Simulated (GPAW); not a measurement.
**Cost against accuracy in the optics of SnO2 (Cassiterite)**

How far do the settings move the optical read-outs of SnO2 (Cassiterite)?

Main program and level: GPAW 26.7.0; DFT, LDA, plane-wave PAW (GPAW data sets), scalar-relativistic, RPA, optical limit.

## (1) The starting structure

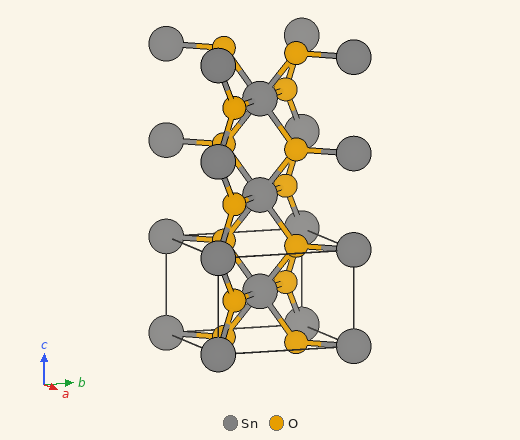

Start, viewed slightly off an axis; tin grey, oxygen orange. 1×1×3 cells are drawn. Some periodic images of atoms are drawn too.

Coordinates:

```xyz
6
Lattice="4.7380 0.0000 0.0000 0.0000 4.7380 0.0000 0.0000 0.0000 3.1865" Properties=species:S:1:pos:R:3 pbc="T T T"
Sn    2.3690    2.3690    1.5933
Sn    0.0000    0.0000    0.0000
O     3.8240    0.9140    1.5933
O     3.2830    3.2830    0.0000
O     0.9140    3.8240    1.5933
O     1.4550    1.4550    0.0000
```

## (2) Bands for the response

The response needs many more empty bands than the density does.

This step: DFT, LDA, plane-wave PAW (GPAW data sets), scalar-relativistic, bands at fixed density (GPAW 26.7.0).

nscf.py reads:

```python
from ase.dft.bandgap import bandgap
from gpaw import GPAW, FermiDirac

calc = GPAW('gs.gpw').fixed_density(kpts={'size': (7, 7, 9), 'gamma': True}, nbands=84, convergence={'bands': 78},
                                    occupations=FermiDirac(0.001), txt='nscf.txt')
print('gap (eV)', bandgap(calc, output=None)[0])
print('direct gap (eV)', bandgap(calc, direct=True, output=None)[0])
print('top band over the Fermi level (eV)', min(calc.get_eigenvalues(kpt=k)[77] for k in range(len(calc.get_ibz_k_points()))) - calc.get_fermi_level())
calc.write('full.gpw', mode='all')
```

Launch:

```
$ OMP_NUM_THREADS=1 python nscf.py
```

Numbers of over 12 decimals in the logs are rounded to 6 here.

Log:

```text
Diagonalizing LCAO Hamiltonian
Converting LCAO to pw mode
convergence criteria:
- Maximum integral of absolute [eigenst]ate change: 4e-08 eV^2 / valence electron
maximum number of iterations: 150

SCF iterations
|iter     |      energy | eigst |  dens |
|iter:   1||             | +3.52 |       |
|iter:   2||             | +2.34 |       |
|iter:   3||             | +1.41 |       |
[...]
|iter:  16||             | -7.02 |       |
|iter:  17||             | -7.38 |       |
|iter:  18||             | -7.69c|       |
SCF steps: 18
  __  _  _
 | _ |_)|_||  |
 |__||  | ||/\| - 26.7.0

Versions:
  Python: 3.12.14
  ASE:    3.29.0
  Numpy:  2.5.5
  Scipy:  1.18.1
  Libxc:  7.0.0

Input parameters:
  mode=PW(ecut=500.0),
  convergence={'bands': 78},
  gpts=array([25, 25, 18]),
  kpts=MonkhorstPack(size=(7, 7, 9), gamma=True),
  maxiter=150,
  nbands=84,
  occupations=Occupations(name='fermi-dirac', width=0.001, fixmagmom=False),
  parallel={},
  xc=XC(name='LDA')

--- standard output ---
gap (eV) 1.132899
direct gap (eV) 1.132899
top band over the Fermi level (eV) 39.826417
```

It took 6.3 min on 1 thread of Arm Neoverse V1, shared host; peak memory 0.39 GiB.

Read-outs, printed or worked out from the files:

| Property | Result |
| --- | --- |
| gap on the k-mesh | 1.133 eV |
| direct gap on the mesh | 1.133 eV |

## (3) Dielectric function, RPA

Local fields let the induced charge screen the field inside the cell, which as a rule lowers ε, most along directions where the density is uneven.

This step: DFT, LDA, plane-wave PAW (GPAW data sets), scalar-relativistic, RPA, optical limit (GPAW 26.7.0).

df.py reads:

```python
from gpaw.response.df import DielectricFunction

df = DielectricFunction('full.gpw', frequencies={'type': 'nonlinear', 'domega0': 0.03, 'omega2': 8},
                        ecut=50,
                        eta=0.15,
                        nbands=78,
                        txt='df.txt')
for direction in ['x', 'z']:
    df.get_dielectric_function(xc='RPA', direction=direction, filename=f'df_{direction}.csv')
```

Launch:

```
$ OMP_NUM_THREADS=1 python df.py
```

Log:

```text
Using integrator: PointIntegrator
NonLinearFrequencyDescriptor(from 0.000 to 64.819 eV, 497 points)
Nonperiodic BCs:  [False False False]
Using integrator: PointIntegrator
NonLinearFrequencyDescriptor(from 0.000 to 64.819 eV, 497 points)
Nonperiodic BCs:  [False False False]

Calculating chi0 body with:
    Ground state adapter containing:
    Number of spins: 1
    Number of kpoints: 441
    Number of irreducible kpoints: 80
    Number of completely occupied states: 26
    Number of partially occupied states: 26

    Linear response parametrization:
    q_c: [0.0, 0.0, 0.0]
[...]
Calculating chi0 optical extensions with:
    Ground state adapter containing:
    Number of spins: 1
    Number of kpoints: 441
    Number of irreducible kpoints: 80
    Number of completely occupied states: 26
    Number of partially occupied states: 26

    Linear response parametrization:
    Number of frequency points: 497
    Planewave cutoff: 50.0
    Number of bands: 78
    Number of planewaves: 63
    Broadening (eta): 0.15
Integrating chi0 head and wings.

Symmetries of q_c:
    Direct symmetries (Uq -> q): 8
    Indirect symmetries (TUq -> q): 0
In total 8 allowed symmetries.

80 groups of equivalent kpoints. 81.859410% reduction.

Integral kind: spectral function wings
```

Elapsed: 53 s, on 1 thread; peak memory 0.32 GiB.

Numbers from this step:

| Property | Result |
| --- | --- |
| electronic dielectric constant ε∞, mean over x, y and z (by symmetry where fewer were run) | 4.444 |

The Im ε has structure finer than the step of the table below, so its rows give means over 1 eV, whole bins alone (the curve runs from 0 to 14.0 eV). Peaks (eV: height): E ∥ x 6.8: 4.16, 9.6: 4.21, 11.4: 2.91; E ∥ z 8.7: 7.94.

Sum at mesh points, not converged in k; values under the direct gap are tails of Lorentzian lines. Im ε against photon energy; means over each step:

```csv
photon energy (eV),E ∥ x,E ∥ z
1,0.0526,0.0252
2,0.505,0.0783
3,1.20,0.631
4,1.27,1.46
5,1.57,2.08
6,2.76,3.00
7,3.61,3.94
8,2.54,6.46
9,3.57,5.98
10,3.68,4.18
11,2.74,2.63
12,2.28,1.94
13,2.70,2.48
```

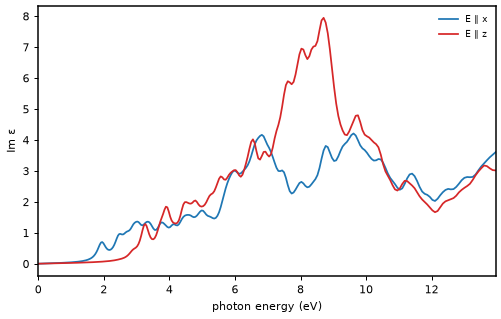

Im ε, plotted against photon energy.

## (4) Scissors of 0.4 eV

A scissors shift moves all empty bands up rigidly, as a cheap stand-in for the quasiparticle correction.

df.py, as its differences from that of step 3:

```diff
@@ -6,2 +6,3 @@
                         nbands=78,
+                        eshift=0.4,
                         txt='df.txt')
```

Launch:

```
$ OMP_NUM_THREADS=1 python df.py
```

Log:

```text
Using integrator: PointIntegrator
NonLinearFrequencyDescriptor(from 0.000 to 64.819 eV, 497 points)
Nonperiodic BCs:  [False False False]
Using integrator: PointIntegrator
NonLinearFrequencyDescriptor(from 0.000 to 64.819 eV, 497 points)
Nonperiodic BCs:  [False False False]

Calculating chi0 body with:
    Ground state adapter containing:
    Number of spins: 1
    Number of kpoints: 441
    Number of irreducible kpoints: 80
    Number of completely occupied states: 26
    Number of partially occupied states: 26

    Linear response parametrization:
    q_c: [0.0, 0.0, 0.0]
[...]
Calculating chi0 optical extensions with:
    Ground state adapter containing:
    Number of spins: 1
    Number of kpoints: 441
    Number of irreducible kpoints: 80
    Number of completely occupied states: 26
    Number of partially occupied states: 26

    Linear response parametrization:
    Number of frequency points: 497
    Planewave cutoff: 50.0
    Number of bands: 78
    Number of planewaves: 63
    Broadening (eta): 0.15
Integrating chi0 head and wings.

Symmetries of q_c:
    Direct symmetries (Uq -> q): 8
    Indirect symmetries (TUq -> q): 0
In total 8 allowed symmetries.

80 groups of equivalent kpoints. 81.859410% reduction.

Integral kind: spectral function wings
```

Wall time 54 s (1 thread); peak memory 0.32 GiB.

This step gave:

- electronic dielectric constant ε∞, mean over x, y and z (by symmetry where fewer were run): 4.264
- main peak of Im epsilon, first axis: 10.01 eV

The Im ε, E ∥ x has structure finer than the step of the table below, so its rows give means over 1 eV, whole bins alone (the curve runs from 0 to 14.0 eV). Peaks (eV: height): base run 6.8: 4.16, 9.6: 4.21, 11.4: 2.91; scissors of 0.4 eV 7.2: 4.16, 10.0: 4.20, 11.8: 2.92.

The runs together, line E ∥ x. Im ε, E ∥ x against photon energy; means over each step:

```csv
photon energy (eV),base run,scissors of 0.4 eV
1,0.0526,0.0311
2,0.505,0.284
3,1.20,0.946
4,1.27,1.24
5,1.57,1.50
6,2.76,2.14
7,3.61,3.59
8,2.54,2.77
9,3.57,3.10
10,3.68,3.84
11,2.74,2.99
12,2.28,2.49
13,2.70,2.44
```

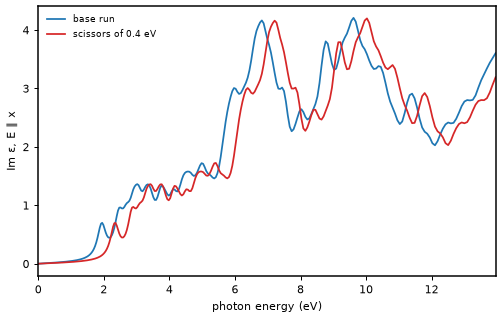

Im ε, E ∥ x, plotted against photon energy.

ε∞ goes from 4.44 to 4.26, at about the same cost with the bands' step included (this step alone took 54 s, against 53 s).

## (5) Scissors of 0.8 eV

df.py, as its differences from that of step 4:

```diff
@@ -6,3 +6,3 @@
                         nbands=78,
-                        eshift=0.4,
+                        eshift=0.8,
                         txt='df.txt')
```

Launch:

```
$ OMP_NUM_THREADS=1 python df.py
```

Log:

```text
Using integrator: PointIntegrator
NonLinearFrequencyDescriptor(from 0.000 to 64.819 eV, 497 points)
Nonperiodic BCs:  [False False False]
Using integrator: PointIntegrator
NonLinearFrequencyDescriptor(from 0.000 to 64.819 eV, 497 points)
Nonperiodic BCs:  [False False False]

Calculating chi0 body with:
    Ground state adapter containing:
    Number of spins: 1
    Number of kpoints: 441
    Number of irreducible kpoints: 80
    Number of completely occupied states: 26
    Number of partially occupied states: 26

    Linear response parametrization:
    q_c: [0.0, 0.0, 0.0]
[...]
Calculating chi0 optical extensions with:
    Ground state adapter containing:
    Number of spins: 1
    Number of kpoints: 441
    Number of irreducible kpoints: 80
    Number of completely occupied states: 26
    Number of partially occupied states: 26

    Linear response parametrization:
    Number of frequency points: 497
    Planewave cutoff: 50.0
    Number of bands: 78
    Number of planewaves: 63
    Broadening (eta): 0.15
Integrating chi0 head and wings.

Symmetries of q_c:
    Direct symmetries (Uq -> q): 8
    Indirect symmetries (TUq -> q): 0
In total 8 allowed symmetries.

80 groups of equivalent kpoints. 81.859410% reduction.

Integral kind: spectral function wings
```

Run time: 55 s. Hardware: 1 thread; peak memory 0.32 GiB.

Numbers from this step:

| Item | Value |
| --- | --- |
| electronic dielectric constant ε∞, mean over x, y and z (by symmetry where fewer were run) | 4.107 |
| main peak of Im epsilon, first axis | 10.41 eV |

The Im ε, E ∥ x has structure finer than the step of the table below, so its rows give means over 1 eV, whole bins alone (the curve runs from 0 to 14.0 eV). Peaks (eV: height): base run 6.8: 4.16, 9.6: 4.21, 11.4: 2.91; scissors of 0.8 eV 7.6: 4.16, 10.4: 4.19, 12.2: 2.92.

The runs together, line E ∥ x. Im ε, E ∥ x against photon energy; means over each step:

```csv
photon energy (eV),base run,scissors of 0.8 eV
1,0.0526,0.0217
2,0.505,0.0922
3,1.20,0.670
4,1.27,1.24
5,1.57,1.36
6,2.76,1.65
7,3.61,3.13
8,2.54,3.37
9,3.57,2.67
10,3.68,3.76
11,2.74,3.46
12,2.28,2.64
13,2.70,2.26
```

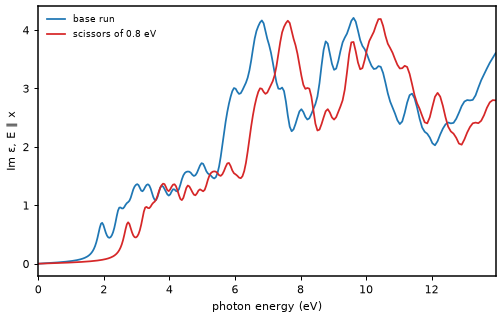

Im ε, E ∥ x against photon energy.

ε∞ goes from 4.44 to 4.11, at about the same cost with the bands' step included (this step alone took 55 s, against 53 s).

## (6) Scissors of 1.2 eV

df.py, as its differences from that of step 5:

```diff
@@ -6,3 +6,3 @@
                         nbands=78,
-                        eshift=0.8,
+                        eshift=1.2,
                         txt='df.txt')
```

Launch:

```
$ OMP_NUM_THREADS=1 python df.py
```

Log:

```text
Using integrator: PointIntegrator
NonLinearFrequencyDescriptor(from 0.000 to 64.819 eV, 497 points)
Nonperiodic BCs:  [False False False]
Using integrator: PointIntegrator
NonLinearFrequencyDescriptor(from 0.000 to 64.819 eV, 497 points)
Nonperiodic BCs:  [False False False]

Calculating chi0 body with:
    Ground state adapter containing:
    Number of spins: 1
    Number of kpoints: 441
    Number of irreducible kpoints: 80
    Number of completely occupied states: 26
    Number of partially occupied states: 26

    Linear response parametrization:
    q_c: [0.0, 0.0, 0.0]
[...]
Calculating chi0 optical extensions with:
    Ground state adapter containing:
    Number of spins: 1
    Number of kpoints: 441
    Number of irreducible kpoints: 80
    Number of completely occupied states: 26
    Number of partially occupied states: 26

    Linear response parametrization:
    Number of frequency points: 497
    Planewave cutoff: 50.0
    Number of bands: 78
    Number of planewaves: 63
    Broadening (eta): 0.15
Integrating chi0 head and wings.

Symmetries of q_c:
    Direct symmetries (Uq -> q): 8
    Indirect symmetries (TUq -> q): 0
In total 8 allowed symmetries.

80 groups of equivalent kpoints. 81.859410% reduction.

Integral kind: spectral function wings
```

It took 54 s on 1 thread; peak memory 0.32 GiB.

Read-outs, printed or worked out from the files:

```
electronic dielectric constant ε∞, mean over x, y and z (by symmetry where fewer were run) : 3.969
main peak of Im epsilon, first axis                                                        : 10.81 eV
```

The Im ε, E ∥ x has structure finer than the step of the table below, so its rows give means over 1 eV, whole bins alone (the curve runs from 0 to 14.0 eV). Peaks (eV: height): base run 6.8: 4.16, 9.6: 4.21, 11.4: 2.91; scissors of 1.2 eV 8.0: 4.16, 10.8: 4.21, 12.6: 2.92.

The runs together, line E ∥ x. Im ε, E ∥ x against photon energy; means over each step:

```csv
photon energy (eV),base run,scissors of 1.2 eV
1,0.0526,0.0164
2,0.505,0.0487
3,1.20,0.372
4,1.27,1.11
5,1.57,1.24
6,2.76,1.56
7,3.61,2.42
8,2.54,3.66
9,3.57,2.61
10,3.68,3.32
11,2.74,3.80
12,2.28,2.85
13,2.70,2.39
```

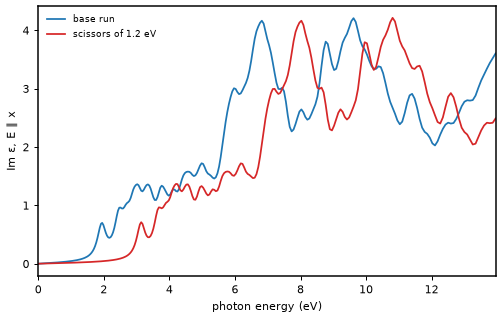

Im ε, E ∥ x, plotted against photon energy.

ε∞ goes from 4.44 to 3.97, at about the same cost with the bands' step included (this step alone took 54 s, against 53 s).

## (7) Scissors of 1.6 eV

The gap is opened by hand; the transitions move up and the static response falls.

df.py, as its differences from that of step 6:

```diff
@@ -6,3 +6,3 @@
                         nbands=78,
-                        eshift=1.2,
+                        eshift=1.6,
                         txt='df.txt')
```

Launch:

```
$ OMP_NUM_THREADS=1 python df.py
```

Log:

```text
Using integrator: PointIntegrator
NonLinearFrequencyDescriptor(from 0.000 to 64.819 eV, 497 points)
Nonperiodic BCs:  [False False False]
Using integrator: PointIntegrator
NonLinearFrequencyDescriptor(from 0.000 to 64.819 eV, 497 points)
Nonperiodic BCs:  [False False False]

Calculating chi0 body with:
    Ground state adapter containing:
    Number of spins: 1
    Number of kpoints: 441
    Number of irreducible kpoints: 80
    Number of completely occupied states: 26
    Number of partially occupied states: 26

    Linear response parametrization:
    q_c: [0.0, 0.0, 0.0]
[...]
Calculating chi0 optical extensions with:
    Ground state adapter containing:
    Number of spins: 1
    Number of kpoints: 441
    Number of irreducible kpoints: 80
    Number of completely occupied states: 26
    Number of partially occupied states: 26

    Linear response parametrization:
    Number of frequency points: 497
    Planewave cutoff: 50.0
    Number of bands: 78
    Number of planewaves: 63
    Broadening (eta): 0.15
Integrating chi0 head and wings.

Symmetries of q_c:
    Direct symmetries (Uq -> q): 8
    Indirect symmetries (TUq -> q): 0
In total 8 allowed symmetries.

80 groups of equivalent kpoints. 81.859410% reduction.

Integral kind: spectral function wings
```

It took 54 s on 1 thread; peak memory 0.32 GiB.

Read-outs, printed or worked out from the files:

* electronic dielectric constant ε∞, mean over x, y and z (by symmetry where fewer were run): 3.845
* main peak of Im epsilon, first axis: 11.21 eV

The Im ε, E ∥ x has structure finer than the step of the table below, so its rows give means over 1 eV, whole bins alone (the curve runs from 0 to 14.0 eV). Peaks (eV: height): base run 6.8: 4.16, 9.6: 4.21, 11.4: 2.91; scissors of 1.6 eV 8.4: 4.16, 11.2: 4.19, 13.0: 2.92.

The runs together, line E ∥ x. Table of Im ε, E ∥ x by photon energy; means over each step:

```csv
photon energy (eV),base run,scissors of 1.6 eV
1,0.0526,0.0129
2,0.505,0.0337
3,1.20,0.178
4,1.27,0.808
5,1.57,1.27
6,2.76,1.41
7,3.61,1.88
8,2.54,3.42
9,3.57,3.02
10,3.68,2.94
11,2.74,3.80
12,2.28,3.23
13,2.70,2.56
```

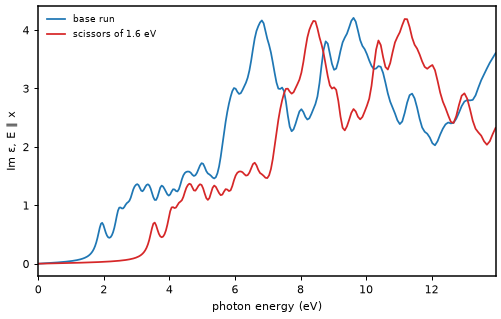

Im ε, E ∥ x against photon energy.

ε∞ goes from 4.44 to 3.85, at about the same cost with the bands' step included (this step alone took 54 s, against 53 s).

## (8) Scissors of 2 eV

df.py, as its differences from that of step 7:

```diff
@@ -6,3 +6,3 @@
                         nbands=78,
-                        eshift=1.6,
+                        eshift=2.0,
                         txt='df.txt')
```

Launch:

```
$ OMP_NUM_THREADS=1 python df.py
```

Log:

```text
Using integrator: PointIntegrator
NonLinearFrequencyDescriptor(from 0.000 to 64.819 eV, 497 points)
Nonperiodic BCs:  [False False False]
Using integrator: PointIntegrator
NonLinearFrequencyDescriptor(from 0.000 to 64.819 eV, 497 points)
Nonperiodic BCs:  [False False False]

Calculating chi0 body with:
    Ground state adapter containing:
    Number of spins: 1
    Number of kpoints: 441
    Number of irreducible kpoints: 80
    Number of completely occupied states: 26
    Number of partially occupied states: 26

    Linear response parametrization:
    q_c: [0.0, 0.0, 0.0]
[...]
Calculating chi0 optical extensions with:
    Ground state adapter containing:
    Number of spins: 1
    Number of kpoints: 441
    Number of irreducible kpoints: 80
    Number of completely occupied states: 26
    Number of partially occupied states: 26

    Linear response parametrization:
    Number of frequency points: 497
    Planewave cutoff: 50.0
    Number of bands: 78
    Number of planewaves: 63
    Broadening (eta): 0.15
Integrating chi0 head and wings.

Symmetries of q_c:
    Direct symmetries (Uq -> q): 8
    Indirect symmetries (TUq -> q): 0
In total 8 allowed symmetries.

80 groups of equivalent kpoints. 81.859410% reduction.

Integral kind: spectral function wings
```

Wall time 53 s (1 thread); peak memory 0.32 GiB.

This step gave:

| Quantity | Value |
| --- | --- |
| electronic dielectric constant ε∞, mean over x, y and z (by symmetry where fewer were run) | 3.734 |
| main peak of Im epsilon, first axis | 11.61 eV |

The Im ε, E ∥ x has structure finer than the step of the table below, so its rows give means over 1 eV, whole bins alone (the curve runs from 0 to 14.0 eV). Peaks (eV: height): base run 6.8: 4.16, 9.6: 4.21, 11.4: 2.91; scissors of 2 eV 8.8: 4.17, 11.6: 4.20.

The runs together, line E ∥ x. Table of Im ε, E ∥ x by photon energy; means over each step:

```csv
photon energy (eV),base run,scissors of 2 eV
1,0.0526,0.0105
2,0.505,0.0256
3,1.20,0.0680
4,1.27,0.515
5,1.57,1.21
6,2.76,1.27
7,3.61,1.57
8,2.54,2.77
9,3.57,3.62
10,3.68,2.55
11,2.74,3.58
12,2.28,3.68
13,2.70,2.75
```

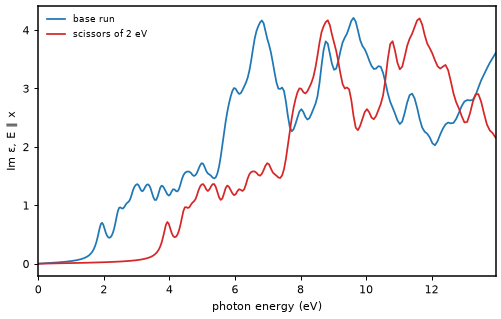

Im ε, E ∥ x, plotted against photon energy.

ε∞ goes from 4.44 to 3.73, at about the same cost with the bands' step included (this step alone took 53 s, against 53 s).

## (9) Cost and result

Times include the step that made the bands; memory is that of the last step alone.

Times are for 1 thread of Arm Neoverse V1, shared host. The runs compared:

```csv
no.,run,"electronic dielectric constant ε∞, mean over x, y and z (by symmetry where fewer were run)",time,memory (GiB)
1,"dielectric function, RPA",4.444,7.1 min,0.32
2,scissors of 0.4 eV,4.264,7.2 min,0.32
3,scissors of 0.8 eV,4.107,7.2 min,0.32
4,scissors of 1.2 eV,3.969,7.1 min,0.32
5,scissors of 1.6 eV,3.845,7.2 min,0.32
6,scissors of 2 eV,3.734,7.1 min,0.32
```

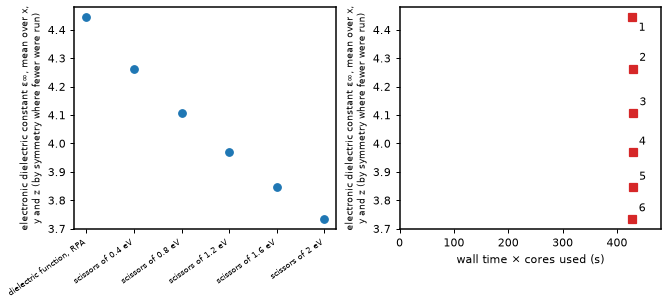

The series as plots; the last panel sets the first result against cost, with the runs numbered as in the table.

## (10) Summary of results

- electronic dielectric constant ε∞, mean over x, y and z (by symmetry where fewer were run) (RPA): 4.44

In words: ε∞ moves most in “scissors of 2 eV” (-16 %), “scissors of 1.6 eV” (-13 %) and “scissors of 1.2 eV” (-11 %). On the mesh the gap is 1.13 eV and the least direct gap 1.13 eV. Across the runs of step 9 the electronic dielectric constant ε∞, mean over x, y and z (by symmetry where fewer were run) runs from 3.73 (scissors of 2 eV) to 4.44 (dielectric function, RPA). Excitons and phonon-assisted transitions are missing; LDA gaps are as a rule too small, which pulls the onset down and ε∞ up. Spin-orbit coupling is left out although heavy atoms are present. In this version of GPAW the matrix elements of the optical limit are incomplete, which can lower ε − 1 by up to a tenth where first-row anions or d states rule, and shift it by more in d metals. In the base run the sum runs over mesh points 0.22 Å⁻¹ apart with no interpolation, so peaks are partly noise of the mesh; over so small a direct gap single mesh points weigh heavily, so ε∞, n and their changes from run to run can be far off.

[Machine, clock and banner lines and Python warnings are left out of the logs.]

[Logs are printed without paths, hosts, clocks, repeated set-up lines and the standing remarks that a program may print on its own settings, such as how far it seeks lower states.]

[Hosts, paths, dates, database ids (printed as entryN), source tags and the programs' standing remarks are cut or masked in the printed files.]
